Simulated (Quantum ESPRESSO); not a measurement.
# Band structure of N₂

N₂, tetragonal, space group P4₂/mnm (No. 136), a = 4.084 Å and c = 5.346 Å. The bands below were computed with LDA in Quantum ESPRESSO (a plane-wave cutoff of 980 eV). Dots are the computed points. Zero is the top of the valence band.

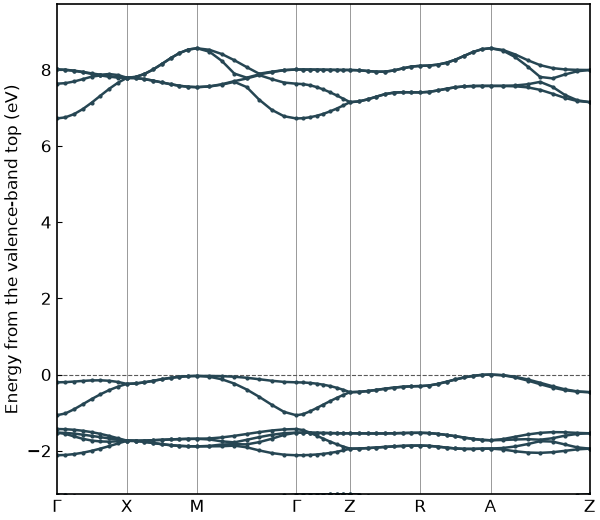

## Exercises

1. Where on the path is the highest filled state?
2. Where does the lowest empty state lie?
3. Is the gap on this path direct, and how large is it?

## Answers

1. At A.
2. At Γ.
3. Indirect, 6.72 eV; the smallest vertical gap is 6.92 eV.

Gaps from LDA tend to fall short of measured ones, often by a third or more. The structure is taken as given: this run doesn't tell whether it is the form that the compound takes at room conditions.

Measured cost of this study's runs, whether or not they are used above (Quantum ESPRESSO's pw.x, LDA, N, 4 atoms, cutoff 72 Ry), all on 4 MPI ranks of Arm Neoverse V2, shared host:

| run | k-mesh | wall time |
| --- | --- | --- |
| SCF | 6×6×4 | 12 s |
| bands at fixed density | – | 7.1 s |

Each time is that of one step. Some steps read the files of earlier runs, which need not all be listed here.

[This study's Quantum ESPRESSO runs used version 7.5.]
